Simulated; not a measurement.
**Meshes and cutoff for the phonons of Au (Fm-3m, 1 atom in the cell)**

Aim: how dense must the meshes and how high the cutoff be for the phonons of Au (Fm-3m, 1 atom in the cell)?

Program: an electronic-structure code. Level of theory: DFT PBE, scalar-relativistic, plane waves, PAW. Results are calculated unless marked as measured.

The database entry behind the starting cell differs from later determinations by our own check (0.1 to 0.3 % short, probably kX units), so it need not match the best structure at ambient conditions.

## (1) The starting structure

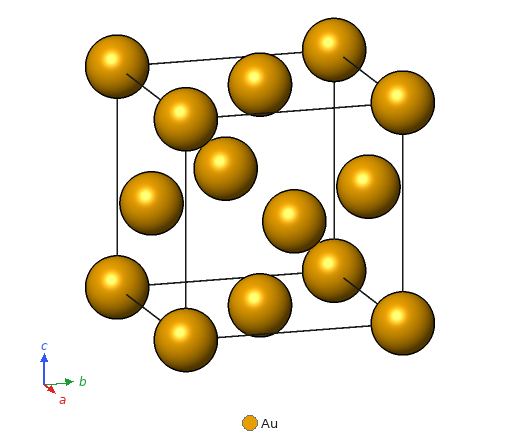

The cell as given, slightly off an axis (gold orange). This picture shows the conventional cell, with its axes. Some periodic images of atoms are drawn too.

## (2) Tight relaxation

Phonons need a cell at rest on their own settings, so the relaxation is repeated with tight tolerances on forces and stress, using the mesh and the filling of the phonon run that follows.

input.yaml

```yaml
crystal:
  lattice:
    - [0.0, 2.0790566513, 2.0790566513]
    - [2.0790566513, 0.0, 2.0790566513]
    - [2.0790566513, 2.0790566513, 0.0]
  atoms:
    - { symbol: Au, position: [0.0, 0.0, 0.0] }
kpoints:
  mp_grid: { grid: [20, 20, 20] }
hamiltonian:
  xc: pbe
scf:
  occupations: { method: methfessel_paxton, width: 0.2 }
output:
  forces: true
  stress: true
  eigenvalues: true
relax:
  adjacent_minimum: "off"
  f_tol: 0.001
  max_steps: 60
  cell: { stress_tol: 0.01 }
```

Command:

```console
$ dft run input.yaml --threads 4 --pin off --max-ram 7168MiB --backend cpu --events-out ev --progress --plain --runs-dir out
```

Numbers of over 12 decimals in the logs are rounded to 6 here.

Output:

```text
Engine: dft, aarch64-unknown-linux-gnu
Pseudopotentials: kind: paw
Pseudopotential: Au, paw, valence charge 19, recommended cutoff 420 eV (normal), Au.paw
Functional definition: PBE
  parameter kappa = 0.804
  parameter beta = 0.066725
  exchange = pbe_x(kappa = kappa, mu = beta*pi^2/3)
  correlation = pbe_c(beta = beta)
Crystal: 1 atoms, lattice volume = 17.973 Å³
[...]
--- Relaxed structure (1 steps of the walk, 1 accepted, 1 SCFs on fresh bases) ---
  F+E_penalty+E_count = -13149.32867827 eV   max|allowed force component| = 0.000e0 eV/Å   (the final SCF, on the basis selected at the relaxed cell)
  cell:  # Å, volume = 17.9733 Å³
    - [0.0, 2.0790566513, 2.0790566513]
    - [2.0790566513, 0.0, 2.0790566513]
    - [2.0790566513, 2.0790566513, 0.0]
  atoms:
    - { symbol: Au, position: [0.0, 0.0, 0.0] }
[key lines of the parts left out:]
SCF converged after 4 iterations
Free energy (F): -13149.328678 eV
Fermi energy:    19.172708 eV
P = ⅓ Tr σ = 0.0091 GPa (0.091 kbar)
```

Wall time 2.4 s (4 threads of Arm Neoverse V1, shared host); peak memory 0.35 GiB; 8.3 s of CPU time.

Little changed from the start: no atom moved by 0.005 Å and no cell edge by 0.1 %.

This step gave:

```yaml
pressure: 0.009144 GPa
volume_per_atom: 17.97 Å³
gap_on_the_k_mesh: 0 eV
```

The forces vanish by symmetry and the pressure is 0.009 GPa, within the tolerances set. The cell now holds 17.97 Å³/atom.

## (3) Response at finite wavevector

Stability and thermal properties need the whole zone. Linear response on a 4×4×4 q mesh gives force constants as far as a supercell of that size would.

input.yaml, the sections that differ from step 2:

```yaml
output:
  eigenvalues: true
phonons:
  method: dfpt
  qmesh: [4, 4, 4]
  temperatures: { t_max: 1000, t_step: 50 }
  qpath:
    path:
      - [[0.0, 0.0, 0.0], [0.5, 0.0, 0.5], [0.625, 0.25, 0.625]]
      - [[0.375, 0.375, 0.75], [0.0, 0.0, 0.0], [0.5, 0.5, 0.5], [0.5, 0.25, 0.75], [0.5, 0.0, 0.5]]
    npoints: 10
# crystal, kpoints, hamiltonian, scf: as in step 2
# relax: removed
```

Output:

```text
[...]
Crystal: 1 atoms, lattice volume = 17.973 Å³
Basis set: ecut = 420 eV, 339 PW (Γ), exchange–correlation on 40×40×40 points (8 copies of the dense FFT grid, shifted against one another)
Bands: 14, of which v1, the nominal top of the filled ones, is band 10 counted from 1 (9 counted from 0)
Symmetry: 48 space group operations
k-points: 256 of 8000
[...]
SCF iter   1: F=—  HF=-13149.328196 eV  |F-HF|=—  |Δ(HF+E_count)|=         —  Δρ=1.45e-3  dr2=6.05e-5  ethr=1.77e-3  ⟨swp⟩=4.1  Hψ=17068  notcnv=0
[...]
SCF iter   8: F=-13149.328678 eV  HF=-13149.328678 eV  |F-HF|=3.64e-12  |Δ(HF+E_count)|=  5.46e-12  S|Δr|=    0.00e0  Δρ=1.92e-8  dr2=5.36e-14  ethr=1.00e-12  ⟨swp⟩=5.9  Hψ=13673  notcnv=0
SCF 1 converged in 8 iterations: F = -13149.328678 eV  dr2 = 5.36e-14
[...]
NSCF: frozen V_eff on 256 k-points
[...]
DFPT response loops at q = (0, 0, 0) (fractional): preconditioner auto → Kerker (q_TF=auto, 2.754 Å⁻¹) (partly filled bands, converged f_vac=0.000); β = 1.00, the filter's whole step (`scf.mixing.beta` (0.50) is not read by the response loops under this deck's `scf.mixing.preconditioner`; to damp them name `kerker` or `kerker_dos`, under which they read `scf.mixing.beta`, and type it under 1.00, their step now; both keys bind the ground state too); Broyden in place of MSR1
[...]
SCF converged after 8 iterations
[...]
Free energy (F): -13149.328678 eV
[...]
Internal energy: -13149.329142 eV  (E = F + TS)
E sigma→0 (E₀):  -13149.328794 eV
Entropy (-TS):   0.000464 eV (0.464 meV/atom)
Fermi energy:    19.172708 eV
[...]
--- Band table (eV; the first three rows and the last of 256) ---
  k-point 0: bands = [... 6 lower, 14.7962, 14.7962, 16.1799, 16.1799, 33.7411, 37.4378, 37.4378, 37.4378]
  k-point 1: bands = [... 6 lower, 14.8243, 14.8243, 16.1674, 16.1674, 33.8324, 36.8487, 37.5285, 37.5285]
  k-point 2: bands = [... 6 lower, 14.9001, 14.9001, 16.1395, 16.1395, 34.0396, 35.5801, 37.7854, 37.7854]
  k-point 255: bands = [... 6 lower, 14.3808, 16.0556, 17.5739, 23.6585, 25.3405, 25.3405, 28.3118, 41.3061]
--- Phonons (Γ-DFPT): 1 representative perturbation + reference (Σ response iterations 3) ---
  ASR residual: 3.829e-5 → 0.000e0 eV/Å²; symmetrization residual: 1.516e-12 eV/Å²
  ASR residual per site (eV/Å²): 3.83e-5
  Γ frequencies (cm⁻¹): 0.00 0.00 0.00
--- Phonons (arbitrary-q DFPT): 8 irreducible q on the 4×4×4 mesh ---
  q = [0.0000, 0.0000, 0.0000] (star 1, of the zone-centre solve; hermiticity 1.50e-9, symmetrization 3.96e-8): -0.00 -0.00 -0.00
  q = [0.0000, 0.0000, 0.2500] (star 8, 1 solved perturbation on 4200 of 8000 k-point pairs; hermiticity 1.97e-7, symmetrization 9.87e-8): 33.70 33.70 94.44
[...]
q = [0.0000, 0.2500, 0.2500] (star 6, 2 solved perturbations in 3420 linear systems a pass and spin channel, the states on 2210 of 8000 k-point pairs; hermiticity 2.77e-8, symmetrization 1.42e-8): 48.89 48.89 99.28
[...]
sum rule: each row above includes the acoustic sum rule's correction from the zone centre's row sums; it moved no ω² by more than (0.23 cm⁻¹)²
  mesh force constants: q→R imaginary residual 0.00e0; ASR residual 3.829e-5 → 0.000e0 eV/Å²; symmetrization residual 4.441e-15 eV/Å²
  interpolated dispersion: 62 rows × 3 modes
  density of states and harmonic sums: on the 28×28×28 q-mesh, interpolated from the force constants of a 4×4×4 supercell (no non-analytic term)
  largest difference from the sums on the solved wave vectors: F 1.52e-2 eV, S 1.92e-5 and C_V 4.06e-6 eV/K
  zero-point energy: 0.014794 eV/cell   skipped modes (ω ≤ 0): 3   left out of the sums: 4.56e-5 of the cell's modes: C_V's classical limit lies that fraction below 3 k_B per atom; for a crystal, a wire or a layer, F and S can be off by more, and a phonons.interpolated_qmesh denser along its periods is the remedy for the sampling
```

Run time: 3 min. Hardware: 4 threads; peak memory 4.1 GiB; 12 min of CPU time.

This step gave:

| Item | Value |
| --- | --- |
| sum-rule residual before enforcement | 3.83e-5 eV/Å² |
| lowest frequency on the path | 0 cm⁻¹ |
| highest frequency on the path or at a solved wavevector | 137 cm⁻¹ |
| mean frequency | 79.6 cm⁻¹ |
| Debye temperature (second moment) | 158 K |
| logarithmic mean frequency | 73.2 cm⁻¹ |
| lowest mode on the q mesh (acoustic modes at Γ apart) | 33.7 cm⁻¹ |
| zero-point energy per atom | 14.79 meV |
| heat capacity at 300 K | 24.6 J/(mol atoms K) |
| vibrational entropy at 300 K | 51.24 J/(mol atoms K) |

Frequencies (cm⁻¹) solved at each irreducible wavevector; negative means imaginary. Frequencies by wavevector, by row:

```
q in reciprocal lattice units  star  mode 1  mode 2  mode 3
                        0 0 0     1       0       0       0
                     0 0 0.25     8    33.7    33.7    94.4
                     0 0 -0.5     4    53.3    53.3     137
                  0 0.25 0.25     6    48.9    48.9    99.3
                  0 0.25 -0.5    24    62.8    76.9   123.8
                 0 0.25 -0.25    12    49.4    75.9   115.7
                  0 -0.5 -0.5     3    76.8    76.8   133.9
              0.25 -0.5 -0.25     6    73.7   104.8   104.8
```

Interpolated from a 4×4×4 q mesh. The phonon branches at the labelled points (cm⁻¹):

```csv
point,branch 1,branch 2,branch 3
Γ,0,0,0
X,77,77,134
U,68,96,117
jump to K,68,96,117
Γ,0,0,0
L,53,53,137
W,74,105,105
X,77,77,134
```

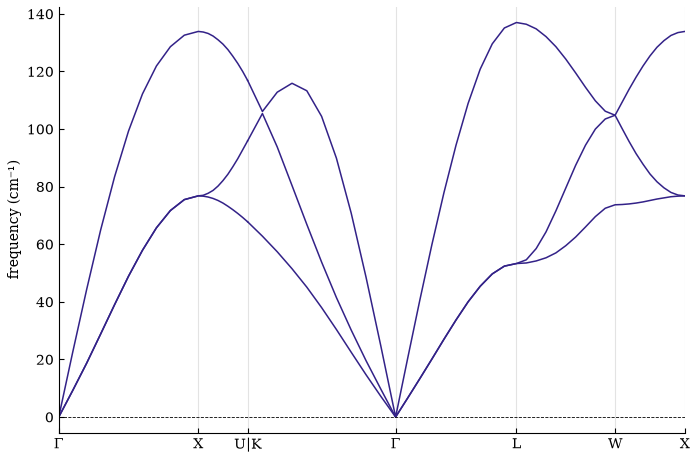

Phonon branches along the path.

Symmetry leaves 8 wavevectors to solve. The lowest mode among them, the acoustic zeros apart, lies at q = (0, 0, 0.25) and is real, 33.7 cm⁻¹.

## (4) Another q mesh, q mesh 2×2×2

The q mesh is changed to 2×2×2, to see how far the force constants must reach.

Edit input.yaml of step 3 so:

```diff
@@ -17,3 +17,3 @@
   method: dfpt
-  qmesh: [4, 4, 4]
+  qmesh: [2, 2, 2]
   temperatures: { t_max: 1000, t_step: 50 }
```

Output:

```text
[...]
Crystal: 1 atoms, lattice volume = 17.973 Å³
Basis set: ecut = 420 eV, 339 PW (Γ), exchange–correlation on 40×40×40 points (8 copies of the dense FFT grid, shifted against one another)
Bands: 14, of which v1, the nominal top of the filled ones, is band 10 counted from 1 (9 counted from 0)
Symmetry: 48 space group operations
k-points: 256 of 8000
[...]
SCF iter   1: F=—  HF=-13149.328196 eV  |F-HF|=—  |Δ(HF+E_count)|=         —  Δρ=1.45e-3  dr2=6.05e-5  ethr=1.77e-3  ⟨swp⟩=4.1  Hψ=17068  notcnv=0
[...]
SCF iter   8: F=-13149.328678 eV  HF=-13149.328678 eV  |F-HF|=3.64e-12  |Δ(HF+E_count)|=  5.46e-12  S|Δr|=    0.00e0  Δρ=1.92e-8  dr2=5.36e-14  ethr=1.00e-12  ⟨swp⟩=5.9  Hψ=13673  notcnv=0
SCF 1 converged in 8 iterations: F = -13149.328678 eV  dr2 = 5.36e-14
[...]
SCF converged after 8 iterations
[...]
Free energy (F): -13149.328678 eV
[...]
Internal energy: -13149.329142 eV  (E = F + TS)
E sigma→0 (E₀):  -13149.328794 eV
Entropy (-TS):   0.000464 eV (0.464 meV/atom)
Fermi energy:    19.172708 eV
[...]
--- Band table (eV; the first three rows and the last of 256) ---
  k-point 0: bands = [... 6 lower, 14.7962, 14.7962, 16.1799, 16.1799, 33.7411, 37.4378, 37.4378, 37.4378]
  k-point 1: bands = [... 6 lower, 14.8243, 14.8243, 16.1674, 16.1674, 33.8324, 36.8487, 37.5285, 37.5285]
  k-point 2: bands = [... 6 lower, 14.9001, 14.9001, 16.1395, 16.1395, 34.0396, 35.5801, 37.7854, 37.7854]
  k-point 255: bands = [... 6 lower, 14.3808, 16.0556, 17.5739, 23.6585, 25.3405, 25.3405, 28.3118, 41.3061]
[...]
ASR residual: 3.829e-5 → 0.000e0 eV/Å²; symmetrization residual: 1.516e-12 eV/Å²
  ASR residual per site (eV/Å²): 3.83e-5
  Γ frequencies (cm⁻¹): 0.00 0.00 0.00
--- Phonons (arbitrary-q DFPT): 3 irreducible q on the 2×2×2 mesh ---
[...]
interpolated dispersion: 62 rows × 3 modes
[...]
```

It took 29 s on 4 threads; peak memory 1.3 GiB.

This step gave:

- mean frequency: 83.4 cm⁻¹
- lowest mode on the q mesh (acoustic modes at Γ apart): 53.32 cm⁻¹

Frequencies (cm⁻¹) solved at each irreducible wavevector; negative means imaginary. Frequencies by wavevector, by row:

```
q in reciprocal lattice units  star  mode 1  mode 2  mode 3
                        0 0 0     1       0       0       0
                     0 0 -0.5     4    53.3    53.3     137
                  0 -0.5 -0.5     3    76.8    76.8   133.9
```

Interpolated from a 2×2×2 q mesh, rough between the solved points. Phonon branches along the path, in cm⁻¹:

```csv
point,branch 1,branch 2,branch 3
Γ,0,0,0
X,77,77,134
U,70,101,122
jump to K,70,101,122
Γ,0,0,0
L,53,53,137
W,78,110,110
X,77,77,134
```

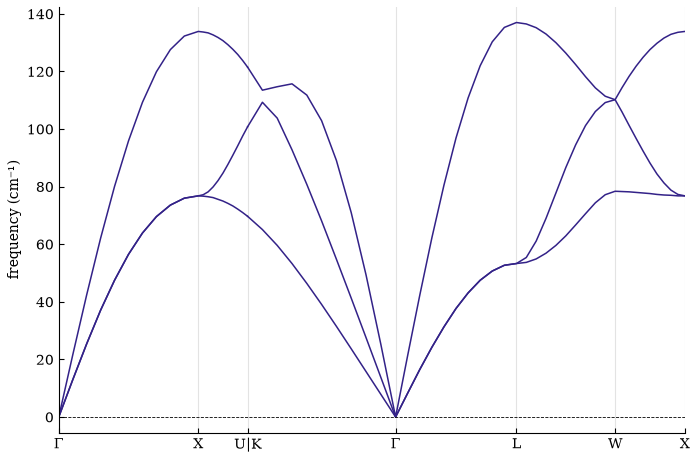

Phonon branches along the path.

The mean frequency is 83.4 cm⁻¹, +3.8 cm⁻¹ against the base run.

On this path the spectrum ends at 137 cm⁻¹ (at L). No branch goes imaginary on this path.

## (5) Another q mesh, k-mesh 21×21×21, q mesh 3×3×3

The q mesh is changed to 3×3×3, to see how far the force constants must reach; the k mesh is 21×21×21, against 20×20×20 in the base run, so that the q mesh divides it.

Edit input.yaml of step 4 so:

```diff
@@ -8,3 +8,3 @@
 kpoints:
-  mp_grid: { grid: [20, 20, 20] }
+  mp_grid: { grid: [21, 21, 21] }
 hamiltonian:
@@ -17,3 +17,3 @@
   method: dfpt
-  qmesh: [2, 2, 2]
+  qmesh: [3, 3, 3]
   temperatures: { t_max: 1000, t_step: 50 }
```

Output:

```text
[...]
Crystal: 1 atoms, lattice volume = 17.973 Å³
Basis set: ecut = 420 eV, 339 PW (Γ), exchange–correlation on 40×40×40 points (8 copies of the dense FFT grid, shifted against one another)
Bands: 14, of which v1, the nominal top of the filled ones, is band 10 counted from 1 (9 counted from 0)
Symmetry: 48 space group operations
k-points: 286 of 9261
[...]
k-point 285: bands = [... 6 lower, 14.4990, 16.0700, 17.5443, 23.4296, 25.1892, 25.6697, 28.4567, 41.0281]
[...]
ASR residual: 2.035e-4 → 0.000e0 eV/Å²; symmetrization residual: 1.031e-11 eV/Å²
  ASR residual per site (eV/Å²): 2.04e-4
  Γ frequencies (cm⁻¹): 0.00 0.00 0.00
--- Phonons (arbitrary-q DFPT): 4 irreducible q on the 3×3×3 mesh ---
[...]
interpolated dispersion: 62 rows × 3 modes
[...]
[key lines of the parts left out:]
SCF converged after 7 iterations
Free energy (F): -13149.325987 eV
Fermi energy:    19.251098 eV
```

Run time: 97 s. Hardware: 4 threads; peak memory 2.7 GiB.

Frequencies (cm⁻¹) solved at each irreducible wavevector; negative means imaginary. Frequencies by wavevector, by row:

```
q in reciprocal lattice units  star  mode 1  mode 2  mode 3
                        0 0 0     1       0       0       0
                   0 0 0.3333     8    43.8    43.8   117.4
              0 0.3333 0.3333     6    63.2    63.2   118.7
             0 0.3333 -0.3333    12    62.7   105.5     107
```

The mean frequency is 80.5 cm⁻¹, +0.9 cm⁻¹ against the base run, whose k mesh differs too.

## (6) Another q mesh, k-mesh 24×24×24, q mesh 6×6×6

The q mesh is changed to 6×6×6, to see how far the force constants must reach; the k mesh is 24×24×24, against 20×20×20 in the base run, so that the q mesh divides it.

Edit input.yaml of step 5 so:

```diff
@@ -8,3 +8,3 @@
 kpoints:
-  mp_grid: { grid: [21, 21, 21] }
+  mp_grid: { grid: [24, 24, 24] }
 hamiltonian:
@@ -17,3 +17,3 @@
   method: dfpt
-  qmesh: [3, 3, 3]
+  qmesh: [6, 6, 6]
   temperatures: { t_max: 1000, t_step: 50 }
```

Output:

```text
[...]
Crystal: 1 atoms, lattice volume = 17.973 Å³
Basis set: ecut = 420 eV, 339 PW (Γ), exchange–correlation on 40×40×40 points (8 copies of the dense FFT grid, shifted against one another)
Bands: 14, of which v1, the nominal top of the filled ones, is band 10 counted from 1 (9 counted from 0)
Symmetry: 48 space group operations
k-points: 413 of 13824
[...]
ASR residual: 1.166e-4 → 0.000e0 eV/Å²; symmetrization residual: 1.102e-12 eV/Å²
  ASR residual per site (eV/Å²): 1.17e-4
  Γ frequencies (cm⁻¹): 0.00 0.00 0.00
--- Phonons (arbitrary-q DFPT): 16 irreducible q on the 6×6×6 mesh ---
[...]
q = [0.1667, 0.3333, -0.5000] (star 24, 3 solved perturbations on 7200 of 13824 k-point pairs; hermiticity 2.52e-6, symmetrization 7.84e-9): 57.31 75.58 118.70
[...]
interpolated dispersion: 62 rows × 3 modes
[...]
[key lines of the parts left out:]
SCF converged after 7 iterations
Free energy (F): -13149.328616 eV
Fermi energy:    19.208635 eV
```

Wall time 25 min (4 threads); peak memory 5.1 GiB.

The mean frequency is 79.5 cm⁻¹, -0.1 cm⁻¹ against the base run, whose k mesh differs too.

## (7) Comparing the runs

Times are for 4 threads of Arm Neoverse V1, shared host. The runs compared:

```csv
no.,q mesh,k-mesh,mean frequency (cm⁻¹),lowest frequency on the path (cm⁻¹),time,memory (GiB)
1,2×2×2,20×20×20,83.4,0,29 s,1.3
2,3×3×3,21×21×21,80.5,0,97 s,2.7
3,6×6×6,24×24×24,79.5,0,25 min,5.1
```

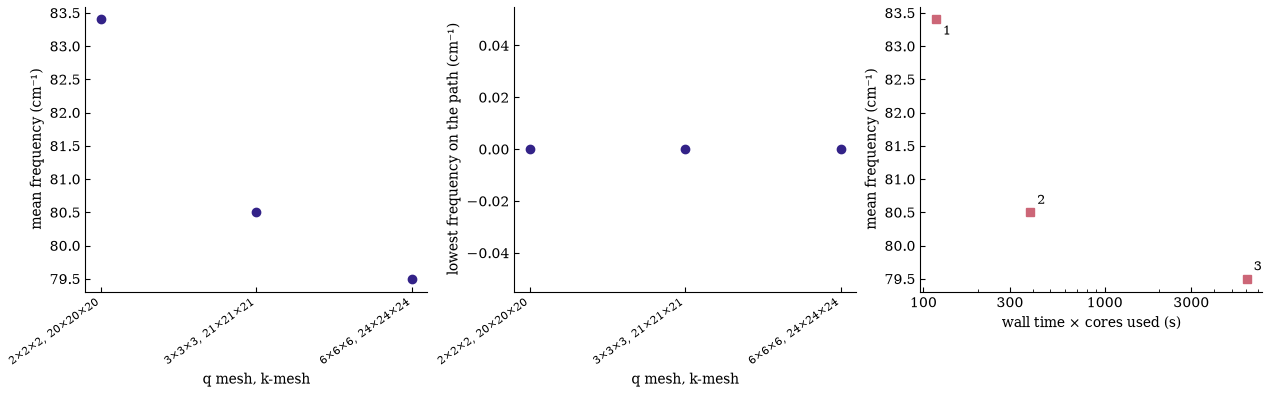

The series as plots; the last panel sets the first result against cost, with the runs numbered as in the table.

The runs together. Table of phonon density of states by wavenumber; read off at these points; values in 1/cm⁻¹/cell:

```
wavenumber (cm⁻¹)  2×2×2, 20×20×20  3×3×3, 21×21×21  6×6×6, 24×24×24
              5.0           9.0e-5           9.0e-5           3.0e-4
             10.0           5.6e-4           5.3e-4          0.00126
             15.0          0.00139          0.00126          0.00267
             20.0          0.00255          0.00242          0.00446
             25.0           0.0041          0.00402          0.00656
             30.0          0.00619          0.00632          0.00914
             35.0          0.00893          0.00958           0.0123
             40.0           0.0126           0.0145           0.0167
             45.0           0.0177           0.0227            0.023
             50.0           0.0260           0.0411           0.0344
             55.0           0.0422           0.0449           0.0529
             60.0           0.0437           0.0466           0.0489
             65.0           0.0453           0.0478           0.0458
             70.0           0.0468           0.0485           0.0438
             71.0           0.0471           0.0486           0.0434
             75.0           0.0484           0.0349           0.0317
             80.0           0.0231           0.0231           0.0232
             85.0           0.0230           0.0220           0.0205
             90.0           0.0226           0.0206           0.0183
             95.0           0.0219           0.0185           0.0161
            100.0           0.0205           0.0153           0.0134
            105.0           0.0180          0.00807          0.00732
            110.0           0.0115           0.0216           0.0173
            115.0           0.0300           0.0477           0.0322
            119.0           0.0469           0.0556           0.0488
            120.0           0.0492           0.0551           0.0503
            123.0           0.0563           0.0376           0.0527
            125.0           0.0445           0.0289           0.0368
            130.0           0.0224           0.0138           0.0192
            135.0          0.00627           3.7e-4          0.00565
```

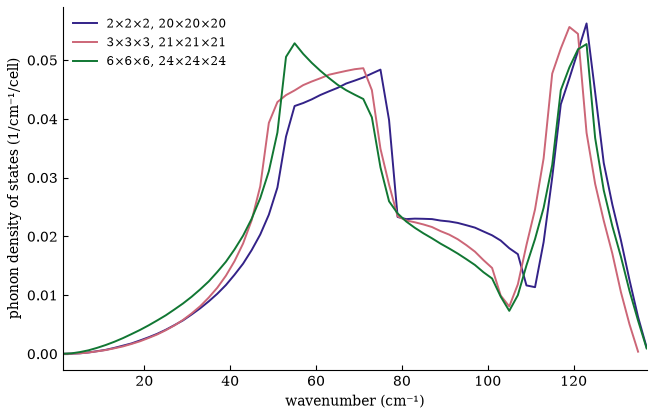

Phonon density of states against wavenumber.

The runs together, line C_V. The C_V by temperature; values in J/mol-atom/K:

| temperature (K) | 2×2×2, 20×20×20 | 3×3×3, 21×21×21 | 6×6×6, 24×24×24 |
| --- | --- | --- | --- |
| 0 | 0 | 0 | 0 |
| 50 | 15.8 | 16.2 | 16.4 |
| 100 | 21.9 | 22.1 | 22.1 |
| 150 | 23.5 | 23.6 | 23.6 |
| 200 | 24.1 | 24.2 | 24.2 |
| 250 | 24.4 | 24.4 | 24.5 |
| 300 | 24.6 | 24.6 | 24.6 |
| 350 | 24.7 | 24.7 | 24.7 |
| 400 | 24.7 | 24.7 | 24.7 |
| 450 | 24.8 | 24.8 | 24.8 |
| 500 | 24.8 | 24.8 | 24.8 |
| 550 | 24.8 | 24.8 | 24.8 |
| 600 | 24.8 | 24.9 | 24.9 |
| 650 | 24.9 | 24.9 | 24.9 |
| 700 | 24.9 | 24.9 | 24.9 |
| 750 | 24.9 | 24.9 | 24.9 |
| 800 | 24.9 | 24.9 | 24.9 |
| 850 | 24.9 | 24.9 | 24.9 |
| 900 | 24.9 | 24.9 | 24.9 |
| 950 | 24.9 | 24.9 | 24.9 |
| 1000 | 24.9 | 24.9 | 24.9 |

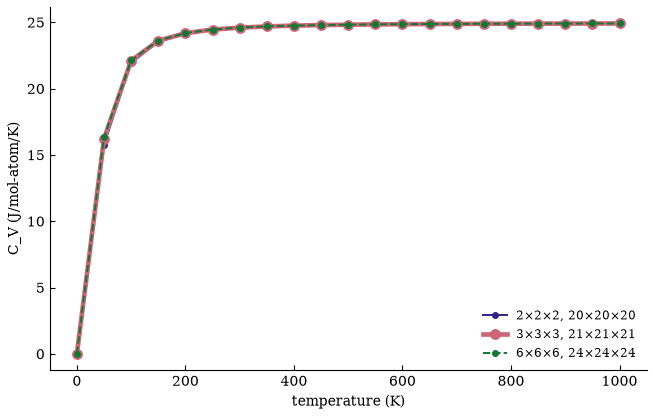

C_V, plotted against temperature.

[end of part 1 of 3]

[Logs are printed without paths, hosts, clocks, repeated set-up lines and the standing remarks that a program may print on its own settings, such as how far it seeks lower states.]

[Hosts, paths, dates, database ids (printed as entryN), source tags and the programs' standing remarks are cut or masked in the printed files.]
